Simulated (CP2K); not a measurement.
# MnBr₂: 6 runs along one coordinate

System: MnBr₂ (3 atoms in the cell).
Method: Kohn-Sham DFT of a periodic cell, PBEsol, GTH-PBE with UZH-TZVP basis (short-range sets on d metals), spin-polarised (CP2K 2026.2).

The 6 runs differ only in the geometry, by an even scaling of the cell at fixed fractional positions. The structure derives from an entry of the Crystallography Open Database.

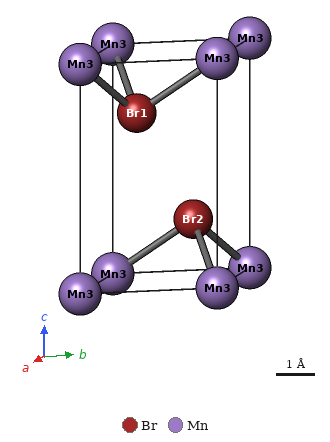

Figure 1. The structure of run 4 (ball-and-stick view of the cell of the calculation, seen slightly off an axis; atoms are numbered from 1 in the order of the input).

## Input of run 4
```
&GLOBAL
  PROJECT mnbr2_eos
  RUN_TYPE ENERGY_FORCE
  PRINT_LEVEL LOW
&END GLOBAL
&FORCE_EVAL
  METHOD QS
  STRESS_TENSOR ANALYTICAL
  &DFT
    BASIS_SET_FILE_NAME BASIS_MOLOPT_UZH
    BASIS_SET_FILE_NAME BASIS_MOLOPT_UCL
    POTENTIAL_FILE_NAME POTENTIAL_UZH
    UKS T
    MULTIPLICITY 6
    WFN_RESTART_FILE_NAME previous-RESTART.kp
    &MGRID
      CUTOFF 500
      REL_CUTOFF 60
      NGRIDS 4
    &END MGRID
    &QS
      METHOD GPW
      EPS_DEFAULT 1.0E-10
    &END QS
    &KPOINTS
      SCHEME MONKHORST-PACK 8 8 5
      GAMMA_CENTERED T
      SYMMETRY T
      SYMMETRY_BACKEND SPGLIB
    &END KPOINTS
    &SCF
      SCF_GUESS RESTART
      EPS_SCF 1.0E-6
      MAX_SCF 150
      ADDED_MOS 15 20
      CHOLESKY OFF
      EPS_EIGVAL 1.0E-7
      &DIAGONALIZATION ON
        ALGORITHM STANDARD
      &END DIAGONALIZATION
      &MIXING ON
        METHOD PULAY_MIXING
        ALPHA 0.4
        BETA 1.5
        NBUFFER 6
      &END MIXING
      &SMEAR ON
        METHOD FERMI_DIRAC
        ELECTRONIC_TEMPERATURE [K] 580.226
      &END SMEAR
    &END SCF
    &XC
      &XC_FUNCTIONAL
        &PBE
          PARAMETRIZATION PBESOL
        &END PBE
      &END XC_FUNCTIONAL
    &END XC
    &PRINT
      &KPOINTS ON
      &END KPOINTS
      &MULLIKEN ON
      &END MULLIKEN
      &MO ON
        ENERGIES T
        OCCUPATION_NUMBERS T
        &EACH
          QS_SCF 0
        &END EACH
        ADD_LAST NUMERIC
      &END MO
    &END PRINT
  &END DFT
  &SUBSYS
    &CELL
      A 3.8452987505 0.0000000000 0.0000000000
      B -1.9226493753 3.3301264031 0.0000000000
      C 0.0000000000 0.0000000000 6.2309945722
      PERIODIC XYZ
    &END CELL
    &COORD
      Br  1.9226493754 1.1100421343 4.6732459292
      Br  -0.0000000002 2.2200842688 1.5577486431
      Mn  0.0000000000 0.0000000000 0.0000000000
    &END COORD
    &KIND Br
      BASIS_SET TZVP-MOLOPT-PBE-GTH-q7
      POTENTIAL GTH-PBE-q7
    &END KIND
    &KIND Mn
      BASIS_SET TZVP-MOLOPT-SR-GTH-q15
      POTENTIAL GTH-PBE-q15
      POTENTIAL_FILE_NAME GTH_POTENTIALS
      MAGNETIZATION 4.0
    &END KIND
    &PRINT
      &ATOMIC_COORDINATES ON
      &END ATOMIC_COORDINATES
      &CELL ON
      &END CELL
    &END PRINT
  &END SUBSYS
  &PRINT
    &FORCES ON
    &END FORCES
    &STRESS_TENSOR ON
    &END STRESS_TENSOR
  &END PRINT
&END FORCE_EVAL
```

Command:
```bash
OMP_NUM_THREADS=1 cp2k.psmp -i mnbr2_eos.inp -o mnbr2_eos.out
```

Lattice vectors (Å) and fractional positions of run 4:
```
   3.845299    0.000000    0.000000
  -1.922649    3.330126    0.000000
   0.000000    0.000000    6.230995
Br  0.666667  0.333333  0.750000
Br  0.333333  0.666667  0.250000
Mn  0.000000  0.000000  0.000000
```

Run 3 differs from it as follows:
```diff
-      A 3.8452987505 0.0000000000 0.0000000000
-      B -1.9226493753 3.3301264031 0.0000000000
-      C 0.0000000000 0.0000000000 6.2309945722
+      A 3.7943616436 0.0000000000 0.0000000000
+      B -1.8971808218 3.2860135746 0.0000000000
+      C 0.0000000000 0.0000000000 6.1484551241
-      Br  1.9226493754 1.1100421343 4.6732459292
-      Br  -0.0000000002 2.2200842688 1.5577486431
+      Br  1.8971808220 1.0953378581 4.6113413431
+      Br  -0.0000000002 2.1906757165 1.5371137810
```

## Results, with one run withheld

| run | volume per atom (Å³) | free energy per atom, from the lowest run given (meV) | pressure (GPa) | gap on the mesh (eV) |
| --- | --- | --- | --- | --- |
| 1 | 24.511 | 4.25 | 2.12 | 1.31 |
| 2 | 25.032 | 0.00 | 0.96 | 1.40 |
| 3 | 25.554 | ? | ? | ? |
| 4 | 26.597 | 4.84 | −1.79 | 1.64 |
| 5 | 27.118 | 11.88 | −2.52 | 1.71 |
| 6 | 27.640 | 21.15 | −3.17 | 1.78 |

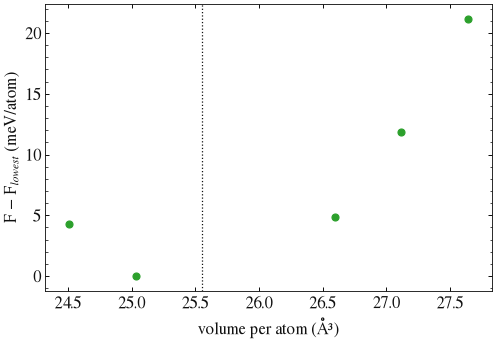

Figure 2. Free energy per atom of the runs given; the dotted line marks run 3.

Fit the runs given and predict run 3.

A cubic polynomial in V^(−2/3) (the Birch–Murnaghan form), fitted to the 5 runs given, misses them by at most 0.05 meV per atom. With x = V^(−2/3) − 0.11356 Å⁻², it reads F = 0.82209 − 2229 x + 6.147e+05 x² − 4.9269e+06 x³ (meV per atom). At run 3 it gives −1.22 meV per atom, and the run itself gives −1.42. The slope of the fit gives a pressure −dF/dV of −0.09 GPa there, and the run prints −0.07 GPa. The fit has its minimum at 25.504 Å³ per atom, where V d²F/dV² gives 43.7 GPa. Cell shape and fractional positions are held, so this is the stiffness under even scaling; the relaxed bulk modulus wasn't computed and can be far lower in a crystal of layers, chains or molecules like this one. The gap on the mesh goes, without turning, from 1.31 eV in run 1 to 1.78 eV in run 6; run 3 has 1.49 eV. These are gaps of this functional on this mesh, which can miss the band edges; they aren't the measured gap.

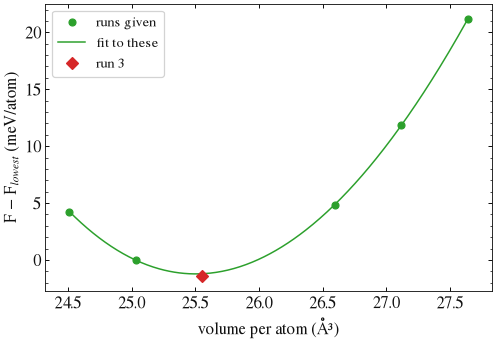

Figure 3. The fit and the withheld run.

## Some lines of the output (run 3)
```
[...]
 CELL_REF| Volume [angstrom^3]:                                        76.660930
                        Smear method:                                FERMI_DIRAC
  Step     Update method      Time    Convergence         Total energy    Change
  Fermi energy:                                                 0.16333374918411
  Total energy:                                              -130.82171453912372
  Total energy (extrapolated to T->0):                       -130.82171453858871
 MO| E(Fermi):            0.163334 a.u.          4.444537 eV
 MO| Band gap:            0.158690 a.u.          4.318173 eV
 MO| Band gap:            0.168022 a.u.          4.572113 eV
 MO| Band gap:            0.176423 a.u.          4.800719 eV
 MO| Band gap:            0.147407 a.u.          4.011147 eV
 MO| Band gap:            0.151301 a.u.          4.117121 eV
 MO| Band gap:            0.153868 a.u.          4.186956 eV
 MO| Band gap:            0.146595 a.u.          3.989041 eV
```

Time and hardware: 6 timed runs behind this (PBEsol single point; inputs of 3 atoms) took 54 to 93 s of wall time each (median 64 s), on one thread of Intel Xeon Platinum 8375C (Ice Lake). The hosts were shared with other jobs.
